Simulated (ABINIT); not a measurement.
# Bands of Si along high-symmetry lines

Si (space group Fd3̄m, No. 227), a = 5.427 Å. These bands were taken from a PBE calculation by ABINIT (a plane-wave cutoff of 381 eV). Dots are the computed points. Zero is the top of the valence band.

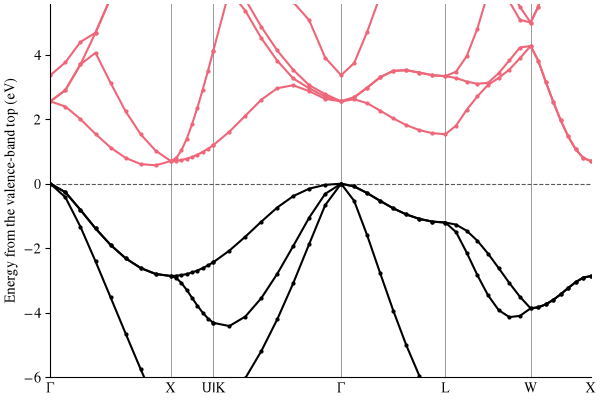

Along this path the valence-band top lies at Γ and the conduction-band bottom between X and Γ (about 13 % of the way from X). That makes an indirect gap of 0.57 eV. Vertical transitions start at 2.55 eV, at Γ. PBE as a rule gives too small a gap, so the measured one is probably larger.

The crystal structure behind this run, an ordinary form of Si, was measured under non-ambient conditions.

Wall times in the study that this comes from, which may hold more runs than are used here (ABINIT, PBE, Si, 2 atoms, cutoff 14 Ha), all on 4 MPI ranks of Arm Neoverse V1, shared host:

| run | k-mesh | wall time |
| --- | --- | --- |
| SCF | 6×6×6 | 2.2 s |
| bands | – | 3 s |

Each time is that of one step. Some steps read the files of earlier runs, which need not all be listed here.
